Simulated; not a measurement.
# LiMgH+ (doublet): one geometry, many settings

Aim: run LiMgH+ (doublet) at one geometry under a spread of methods and options, and see what each costs and gives.

Method: the settings change from run to run; program: unnamed code, Gaussian basis.

29 further runs of the same task are left out: 12 for a known fault of the program, 8 that didn't finish, 9 set aside as unsound or not needed. Runs told in other sessions of the task aren't counted.

## 1. What is computed

The geometry is a PBE0/def2-TZVP stationary point (not a proven minimum) of the parent state, kept for this charge and spin.

3 atoms, charge 1, spin multiplicity 2.

Atoms are counted from 1 here; the program's logs count them from 0.

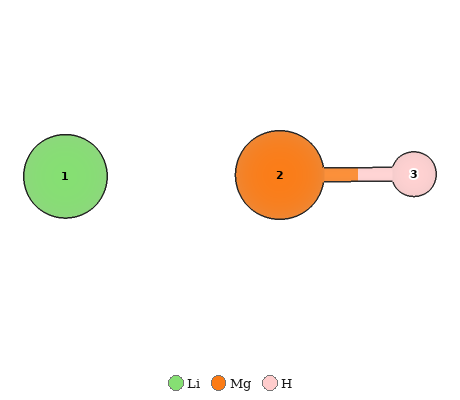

The structure; lithium green, magnesium orange, hydrogen pink; atoms are numbered from 1 in the order of the file.

## 2. NEVPT2(3,10)/def2-mTZVP

The input, in.yaml:

```yaml
crystal:
  periodic: [false, false, false]
  atoms:
    - {symbol: Li, position_ang: [0.000000, 0.000000, 2.442033]}
    - {symbol: Mg, position_ang: [0.000000, 0.000000, -0.347867]}
    - {symbol: H, position_ang: [0.000000, 0.000000, -2.094167]}
basis:
  gaussian: {orbitals: def2-mTZVP, fitting: {mean_field: def2-universal-jkfit}}
total_charge: 1
magnetization: {spin_polarized: false, initial_magnetization: 1}
correlation: {method: sc_nevpt2, electrons: outside_noble_gas, active_space: {window: {electrons: 3, orbitals: 10}}}
scf: {lower_state_search: light}
```

The run is started by

```
> dft run in.yaml --threads 1 --pin off --events-out ev --progress --plain --max-ram 2393MiB
```

Output:

```text
Functional definition: HF
  name "HF"
  cite "Fock, Z. Phys. 61, 126 (1930) doi:10.1007/BF01340294"
  parent pbe
  exchange = exact_x
  correlation = 0
181 factors; integrals over basis functions are off by at most 1.2e0 eV
mean field evaluation 1: about -5642.6744 eV, gradient 6.1e0 eV
mean field evaluation 2: about -5643.2516 eV, gradient 2.0e0 eV
mean field evaluation 4: about -5643.4572 eV, gradient 4.8e-1 eV
mean field evaluation 8: about -5643.4612 eV, gradient 1.9e-6 eV
mean field -5643.46122756 eV, -207.3933748375 hartree, gradient 1.9e-6 eV, S^2 0.750000; 0 other end points of the search recorded, 0 dependent functions left out
reference -5643.46122756 eV, -207.3933748375 hartree; 8, 7 occupied and 17, 18 virtual orbitals, 181 factors
state -5644.22541771 eV, -207.4214583073 hartree
state -5644.22541771 eV, -207.4214583073 hartree; corrected -5644.23009411 eV, -207.4216301619 hartree
Total energy: -5644.23009411 eV, -207.4216301619 hartree
```

Run time: 3.5 s. Hardware: 1 thread of AMD EPYC 7B13, shared host.

From the report: 231 determinants; active occupations 1.94, 1.00, 0.05, 0.01, 0.01, 0.00, 0.00, 0.00, 0.00, 0.00.

## 3. BCCD on ROHF/def2-SVPD

The input, in.yaml:

```yaml
crystal:
  periodic: [false, false, false]
  atoms:
    - {symbol: Li, position_ang: [0.000000, 0.000000, 2.442033]}
    - {symbol: Mg, position_ang: [0.000000, 0.000000, -0.347867]}
    - {symbol: H, position_ang: [0.000000, 0.000000, -2.094167]}
basis:
  gaussian: {orbitals: def2-SVPD}
total_charge: 1
magnetization: {spin_polarized: false, initial_magnetization: 1}
correlation: {method: bccd, electrons: valence}
```

The command is unchanged.

Output, cut to the lines that bear on the results:

```text
Functional definition: HF
  name "HF"
  cite "Fock, Z. Phys. 61, 126 (1930) doi:10.1007/BF01340294"
  parent pbe
[...]
401 factors; integrals over basis functions are off by at most 3.9e-4 eV
[...]
mean field -5641.63490869 eV, -207.3262588570 hartree, gradient 3.2e-6 eV, S^2 0.750000; 1 other end points of the search recorded, 0 dependent functions left out
determinant -5641.63490869 eV, -207.3262588570 hartree, with singles and doubles -5642.94579427 eV, -207.3744330134 hartree
determinant -5638.37742109 eV, -207.2065483956 hartree, with singles and doubles -5640.14510400 eV, -207.2715095445 hartree
1 core orbitals not correlated: weight in the atoms' cores, before any rotation towards them, 1.000 or more for the frozen orbitals, at most 0.000 for the correlated occupied ones
reference -5641.63490869 eV, -207.3262588570 hartree; 7, 6 occupied and 33, 34 virtual orbitals, 401 factors
second order -0.99096926 eV of doubles, -0.00888659 eV of singles
cycle   1  -1.31187387 eV  change   -1.5e-1 eV  update   1.8e-2
[...]
cycle  10  -1.31983684 eV  change   -1.1e-5 eV  update   1.6e-5
Total energy: -5642.95474554 eV, -207.3747619664 hartree
```

Wall time 1.2 s (1 thread of AMD EPYC 7B13, shared host).

From the report: correlation -1.3198 eV; largest double amplitude 0.04.

## 4. BCCD(T) on ROHF/def2-SVP

Edit in.yaml of step 3 so:

```diff
@@ -7,5 +7,6 @@
 basis:
-  gaussian: {orbitals: def2-SVPD}
+  gaussian: {orbitals: def2-SVP}
 total_charge: 1
 magnetization: {spin_polarized: false, initial_magnetization: 1}
-correlation: {method: bccd, electrons: valence}
+correlation: {method: bccd_t, electrons: all}
+output: {forces: true}
```

The command is unchanged.

Output, cut to the lines that bear on the results:

```text
Functional definition: HF
  name "HF"
  cite "Fock, Z. Phys. 61, 126 (1930) doi:10.1007/BF01340294"
  parent pbe
[...]
324 factors; integrals over basis functions are off by at most 6.3e-4 eV
[...]
mean field -5641.60238403 eV, -207.3250635975 hartree, gradient 6.4e-6 eV, S^2 0.750000; 1 other end points of the search recorded, 0 dependent functions left out
determinant -5641.60238403 eV, -207.3250635975 hartree, with singles and doubles -5642.83534395 eV, -207.3703740389 hartree
determinant -5638.35419209 eV, -207.2056947454 hartree, with singles and doubles -5640.04204570 eV, -207.2677222218 hartree
reference -5641.60238403 eV, -207.3250635975 hartree; 8, 7 occupied and 24, 25 virtual orbitals, 324 factors
second order -0.92046969 eV of doubles, -0.00911742 eV of singles
cycle   1  -1.23384365 eV  change   -1.6e-1 eV  update   1.8e-2
[...]
cycle  13  -1.24121566 eV  change   -7.5e-7 eV  update   8.5e-7
perturbative correction -0.01791534 eV, -0.0006583766 hartree
[...]
Total energy: -5642.86151503 eV, -207.3713358083 hartree
Atom 0 at     0.000000     0.000000     2.442033 Å, force    -0.000000     0.000000     0.776611 eV/Å
Atom 1 at     0.000000     0.000000    -0.347867 Å, force     0.000000     0.000000    -1.205075 eV/Å
Atom 2 at     0.000000     0.000000    -2.094167 Å, force    -0.000000    -0.000000     0.428464 eV/Å
Dipole moment:    -0.000000     0.000000     1.980700 e Å
```

It took 2.5 s on 1 thread of AMD EPYC 7B13, shared host.

From the report: correlation -1.2591 eV; largest double amplitude 0.05.

## 5. CISD/x2c-TZVPPall

Edit in.yaml of step 4 so:

```diff
@@ -7,6 +7,5 @@
 basis:
-  gaussian: {orbitals: def2-SVP}
+  gaussian: {orbitals: x2c-TZVPPall}
 total_charge: 1
 magnetization: {spin_polarized: false, initial_magnetization: 1}
-correlation: {method: bccd_t, electrons: all}
-output: {forces: true}
+correlation: {active_space: {ras: {orbitals: [1, 1, 57], electrons: 3, max_holes: 2, max_particles: 2}, fixed_orbitals: true}}
```

The command is unchanged.

Output:

```text
Functional definition: HF
  name "HF"
  cite "Fock, Z. Phys. 61, 126 (1930) doi:10.1007/BF01340294"
  parent pbe
  exchange = exact_x
  correlation = 0
496 factors; integrals over basis functions are off by at most 1.9e-3 eV
mean field evaluation 1: about -5651.2041 eV, gradient 7.8e0 eV
mean field evaluation 2: about -5651.2040 eV, gradient 7.7e0 eV
mean field evaluation 4: about -5651.9496 eV, gradient 1.5e0 eV
mean field evaluation 8: about -5652.0508 eV, gradient 9.9e-5 eV
mean field -5652.05081832 eV, -207.7090364757 hartree, gradient 3.0e-6 eV, S^2 0.750000; 0 other end points of the search recorded, 0 dependent functions left out
reference -5652.05081832 eV, -207.7090364757 hartree; 8, 7 occupied and 57, 58 virtual orbitals, 496 factors
state -5653.18056765 eV, -207.7505539978 hartree
Total energy: -5653.18056765 eV, -207.7505539978 hartree
Relativity: scalar
```

Run time: 1 s. Hardware: 1 thread of AMD EPYC 7B13, shared host.

From the report: 3,192 determinants.

## 6. MRCISD+Q(1,2)/6-31G

The input, in.yaml:

```yaml
crystal:
  periodic: [false, false, false]
  atoms:
    - {symbol: Li, position_ang: [0.000000, 0.000000, 2.442033]}
    - {symbol: Mg, position_ang: [0.000000, 0.000000, -0.347867]}
    - {symbol: H, position_ang: [0.000000, 0.000000, -2.094167]}
basis:
  gaussian: {orbitals: 6-31G}
total_charge: 1
magnetization: {spin_polarized: false, initial_magnetization: 1}
correlation: {method: fic_mrcisd_q, electrons: outside_noble_gas, active_space: {window: {electrons: 1, orbitals: 2}}}
scf: {lower_state_search: full}
```

The command is unchanged.

Output, cut to the lines that bear on the results:

```text
Functional definition: HF
  name "HF"
  cite "Fock, Z. Phys. 61, 126 (1930) doi:10.1007/BF01340294"
  parent pbe
[...]
290 factors; integrals over basis functions are off by at most 9.7e-5 eV
[...]
mean field -5643.14167630 eV, -207.3816315453 hartree, gradient 1.2e-6 eV, S^2 0.750000; 1 other end points of the search recorded, 0 dependent functions left out
reference -5643.14167630 eV, -207.3816315453 hartree; 8, 7 occupied and 16, 17 virtual orbitals, 290 factors
state -5643.14167630 eV, -207.3816315453 hartree
contracted CI cycle   1: correlation 0.00000000 eV, 0.0000000000 hartree, residual 4.57e0 eV
contracted CI cycle   2: correlation -0.64604446 eV, -0.0237416960 hartree, residual 1.11e0 eV
contracted CI cycle   3: correlation -0.71344727 eV, -0.0262187034 hartree, residual 4.83e-1 eV
contracted CI cycle   4: correlation -0.72990592 eV, -0.0268235479 hartree, residual 2.96e-1 eV
contracted CI cycle   5: correlation -0.73439834 eV, -0.0269886410 hartree, residual 1.18e-1 eV
contracted CI cycle   6: correlation -0.73503471 eV, -0.0270120272 hartree, residual 4.60e-2 eV
contracted CI cycle   7: correlation -0.73512007 eV, -0.0270151644 hartree, residual 1.62e-2 eV
contracted CI cycle   8: correlation -0.73512964 eV, -0.0270155159 hartree, residual 5.01e-3 eV
contracted CI cycle   9: correlation -0.73513049 eV, -0.0270155471 hartree, residual 1.11e-3 eV
contracted CI cycle  10: correlation -0.73513053 eV, -0.0270155488 hartree, residual 3.57e-4 eV
state -5643.14167630 eV, -207.3816315453 hartree; corrected -5643.91975229 eV, -207.4102253105 hartree
WARN: 1 active orbitals are nearly empty or full. The corrections depend on them more than the energy does, and are more stable in an active space without them
Total energy: -5643.91975229 eV, -207.4102253105 hartree
```

Run time: 0.3 s. Hardware: 1 thread of AMD EPYC 7B13, shared host.

From the report: 2 determinants; active occupations 1.00, 0.00. The report marks this result as in doubt.

## 7. CCSD on ROHF/def2-SVPD

The input, in.yaml:

```yaml
crystal:
  periodic: [false, false, false]
  atoms:
    - {symbol: Li, position_ang: [0.000000, 0.000000, 2.442033]}
    - {symbol: Mg, position_ang: [0.000000, 0.000000, -0.347867]}
    - {symbol: H, position_ang: [0.000000, 0.000000, -2.094167]}
basis:
  gaussian: {orbitals: def2-SVPD, point_charges: [{charge: 0.50, position_ang: [2.802, 0.212, -0.540]}]}
total_charge: 1
magnetization: {spin_polarized: false, initial_magnetization: 1}
correlation: {method: ccsd, electrons: valence}
accuracy: high
output: {forces: true}
```

The command is unchanged.

Output, cut to the lines that bear on the results:

```text
Functional definition: HF
  name "HF"
  cite "Fock, Z. Phys. 61, 126 (1930) doi:10.1007/BF01340294"
  parent pbe
[...]
744 factors; integrals over basis functions are off by at most 3.9e-9 eV
[...]
mean field -5639.63175998 eV, -207.2526444995 hartree, gradient 2.9e-8 eV, S^2 0.750000; 2 other end points of the search recorded, 0 dependent functions left out
determinant -5639.63175998 eV, -207.2526444995 hartree, with singles and doubles -5640.99723716 eV, -207.3028248605 hartree
determinant -5636.44558925 eV, -207.1355548849 hartree, with singles and doubles -5638.34141570 eV, -207.2052252220 hartree
determinant -5636.30602305 eV, -207.1304259216 hartree, with singles and doubles -5638.22776650 eV, -207.2010486909 hartree
1 core orbitals not correlated: weight in the atoms' cores, before any rotation towards them, 1.000 or more for the frozen orbitals, at most 0.000 for the correlated occupied ones
reference -5639.63175998 eV, -207.2526444995 hartree; 7, 6 occupied and 33, 34 virtual orbitals, 744 factors
second order -1.00884230 eV of doubles, -0.01314485 eV of singles
cycle   1  -1.36026795 eV  change   -1.4e-1 eV  update   1.7e-2
[...]
cycle  23  -1.37454961 eV  change   8.8e-12 eV  update   1.2e-9
[...]
Total energy: -5641.00630959 eV, -207.3031582659 hartree
Atom 0 at     0.000000     0.000000     2.442033 Å, force    -0.043844    -0.003317     0.983592 eV/Å
Atom 1 at     0.000000     0.000000    -0.347867 Å, force    -0.670146    -0.050703    -1.017917 eV/Å
Atom 2 at     0.000000     0.000000    -2.094167 Å, force     0.281747     0.021317     0.283214 eV/Å
Dipole moment:    -0.370267    -0.028015     1.989474 e Å
```

It took 6 s on 1 thread of AMD EPYC 7B13, shared host.

From the report: correlation -1.3745 eV; T1 0.029; largest double amplitude 0.05.

## 8. MRCISD+Q(13,8)/def2-mTZVP

The input, in.yaml:

```yaml
crystal:
  periodic: [false, false, false]
  atoms:
    - {symbol: Li, position_ang: [0.000000, 0.000000, 2.442033]}
    - {symbol: Mg, position_ang: [0.000000, 0.000000, -0.347867]}
    - {symbol: H, position_ang: [0.000000, 0.000000, -2.094167]}
basis:
  gaussian: {orbitals: def2-mTZVP}
total_charge: 1
magnetization: {spin_polarized: false, initial_magnetization: 1}
correlation: {method: fic_mrcisd_q, electrons: valence, active_space: {window: {electrons: 13, orbitals: 8}}}
```

The command is unchanged.

Output, cut to the lines that bear on the results:

```text
Functional definition: HF
  name "HF"
  cite "Fock, Z. Phys. 61, 126 (1930) doi:10.1007/BF01340294"
  parent pbe
[...]
285 factors; integrals over basis functions are off by at most 1.9e-4 eV
[...]
mean field -5643.46080117 eV, -207.3933591677 hartree, gradient 4.7e-6 eV, S^2 0.750000; 0 other end points of the search recorded, 0 dependent functions left out
reference -5643.46080117 eV, -207.3933591677 hartree; 8, 7 occupied and 17, 18 virtual orbitals, 285 factors
state -5644.02251248 eV, -207.4140016779 hartree
contracted CI cycle   1: correlation 0.00000000 eV, 0.0000000000 hartree, residual 2.65e1 eV
contracted CI cycle   2: correlation -2.50894968 eV, -0.0922022001 hartree, residual 2.73e0 eV
contracted CI cycle   3: correlation -2.56156604 eV, -0.0941358157 hartree, residual 5.33e-1 eV
contracted CI cycle   4: correlation -2.56444730 eV, -0.0942417000 hartree, residual 1.44e-1 eV
contracted CI cycle   5: correlation -2.56462662 eV, -0.0942482899 hartree, residual 3.46e-2 eV
contracted CI cycle   6: correlation -2.56463689 eV, -0.0942486672 hartree, residual 7.77e-3 eV
contracted CI cycle   7: correlation -2.56463748 eV, -0.0942486891 hartree, residual 2.36e-3 eV
contracted CI cycle   8: correlation -2.56463754 eV, -0.0942486911 hartree, residual 6.62e-4 eV
state -5644.02251248 eV, -207.4140016779 hartree; corrected -5646.63131661 eV, -207.5098734612 hartree
Total energy: -5646.63131661 eV, -207.5098734612 hartree
```

It took 1 s on 1 thread of AMD EPYC 7B13, shared host.

From the report: 102 determinants; active occupations 2.00, 2.00, 2.00, 2.00, 2.00, 1.95, 1.00, 0.05.

## 9. BCCD on ROHF/cc-pVDZ

The input, in.yaml:

```yaml
crystal:
  periodic: [false, false, false]
  atoms:
    - {symbol: Li, position_ang: [0.000000, 0.000000, 2.442033]}
    - {symbol: Mg, position_ang: [0.000000, 0.000000, -0.347867]}
    - {symbol: H, position_ang: [0.000000, 0.000000, -2.094167]}
basis:
  gaussian: {orbitals: cc-pVDZ}
total_charge: 1
magnetization: {spin_polarized: false, initial_magnetization: 1}
correlation: {method: bccd, electrons: valence}
accuracy: high
output: {forces: true}
```

Same command.

Output, cut to the lines that bear on the results:

```text
Functional definition: HF
  name "HF"
  cite "Fock, Z. Phys. 61, 126 (1930) doi:10.1007/BF01340294"
  parent pbe
[...]
716 factors; integrals over basis functions are off by at most 3.7e-9 eV
[...]
mean field -5643.74673194 eV, -207.4038669300 hartree, gradient 1.5e-8 eV, S^2 0.750000; 1 other end points of the search recorded, 0 dependent functions left out
determinant -5643.74673194 eV, -207.4038669300 hartree, with singles and doubles -5644.88868377 eV, -207.4458328854 hartree
determinant -5640.46601242 eV, -207.2833027112 hartree, with singles and doubles -5642.10949581 eV, -207.3436996118 hartree
1 core orbitals not correlated: weight in the atoms' cores, before any rotation towards them, 1.000 or more for the frozen orbitals, at most 0.000 for the correlated occupied ones
reference -5643.74673194 eV, -207.4038669300 hartree; 7, 6 occupied and 29, 30 virtual orbitals, 716 factors
second order -0.81720954 eV of doubles, -0.00967352 eV of singles
cycle   1  -1.13809534 eV  change   -8.4e-2 eV  update   1.7e-2
[...]
cycle  25  -1.14361927 eV  change  -7.0e-10 eV  update   1.2e-9
[...]
Total energy: -5644.89035122 eV, -207.4458941632 hartree
Atom 0 at     0.000000     0.000000     2.442033 Å, force    -0.000000    -0.000000     0.748645 eV/Å
Atom 1 at     0.000000     0.000000    -0.347867 Å, force    -0.000000     0.000000    -1.120708 eV/Å
Atom 2 at     0.000000     0.000000    -2.094167 Å, force     0.000000    -0.000000     0.372063 eV/Å
Dipole moment:    -0.000000    -0.000000     1.949070 e Å
```

Wall time 6.5 s (1 thread of AMD EPYC 7B13, shared host).

From the report: correlation -1.1436 eV; largest double amplitude 0.06.

## 10. FCI/6-31G

Edit in.yaml of step 9 so:

```diff
@@ -7,7 +7,7 @@
 basis:
-  gaussian: {orbitals: cc-pVDZ}
+  gaussian: {orbitals: 6-31G}
 total_charge: 1
 magnetization: {spin_polarized: false, initial_magnetization: 1}
-correlation: {method: bccd, electrons: valence}
+hamiltonian: {pseudopotentials: {relativity: scalar}}
+correlation: {method: fci, electrons: outside_noble_gas}
 accuracy: high
-output: {forces: true}
```

Launched as before.

Output:

```text
Functional definition: HF
  name "HF"
  cite "Fock, Z. Phys. 61, 126 (1930) doi:10.1007/BF01340294"
  parent pbe
  exchange = exact_x
  correlation = 0
507 factors; integrals over basis functions are off by at most 3.0e-9 eV
mean field evaluation 1: about -5649.9949 eV, gradient 5.7e0 eV
mean field evaluation 2: about -5650.0180 eV, gradient 5.7e0 eV
mean field evaluation 4: about -5650.7265 eV, gradient 1.2e0 eV
mean field evaluation 8: about -5650.7968 eV, gradient 1.8e-3 eV
mean field -5650.79677879 eV, -207.6629513728 hartree, gradient 6.4e-8 eV, S^2 0.750000; 0 other end points of the search recorded, 0 dependent functions left out
mean field evaluation 16: about -5649.9193 eV, gradient 6.3e0 eV
6 core orbitals not correlated: weight in the atoms' cores, before any rotation towards them, 1.000 or more for the frozen orbitals, at most 0.000 for the correlated occupied ones
reference -5650.79677879 eV, -207.6629513728 hartree; 2, 1 occupied and 16, 17 virtual orbitals, 507 factors
state -5651.55410435 eV, -207.6907825738 hartree
Total energy: -5651.55410435 eV, -207.6907825738 hartree
Relativity: scalar
```

Wall time 0.48 s (1 thread of AMD EPYC 7B13, shared host).

From the report: 890 determinants, symmetry A1.

## 11. All runs side by side

 † marks a result that the program doubts.

| level | correlated | functions | energy (eV) | time |
| --- | --- | --- | --- | --- |
| NEVPT2(3,10)/def2-mTZVP | outside noble gas | 25 | -5644.2301 | 3.5 s |
| BCCD on ROHF/def2-SVPD | valence | 41 | -5642.9547 | 1.2 s |
| BCCD(T) on ROHF/def2-SVP | all | 32 | -5642.8615 | 2.5 s |
| CISD/x2c-TZVPPall | outside noble gas | 65 | -5653.1806 | 1 s |
| MRCISD+Q(1,2)/6-31G † | outside noble gas | 24 | -5643.9198 | 0.3 s |
| CCSD on ROHF/def2-SVPD (beside a point charge) | valence | 41 | -5641.0063 | 6 s |
| MRCISD+Q(13,8)/def2-mTZVP | valence | 25 | -5646.6313 | 1 s |
| BCCD on ROHF/cc-pVDZ | valence | 37 | -5644.8904 | 6.5 s |
| FCI/6-31G (relativity set) | outside noble gas | 24 | -5651.5541 | 0.48 s |

## 12. Results

| quantity | value |
| --- | --- |
| runs | 9 |
| quickest | MRCISD+Q(1,2)/6-31G †, 0.3 s |
| slowest | BCCD on ROHF/cc-pVDZ, 6.5 s |

In words: Total energies in different bases, with other cores or another treatment of relativity can't be set against each other. BCCD on ROHF/cc-pVDZ took 22 times as long as MRCISD+Q(1,2)/6-31G †; the jobs differ in more than the method.
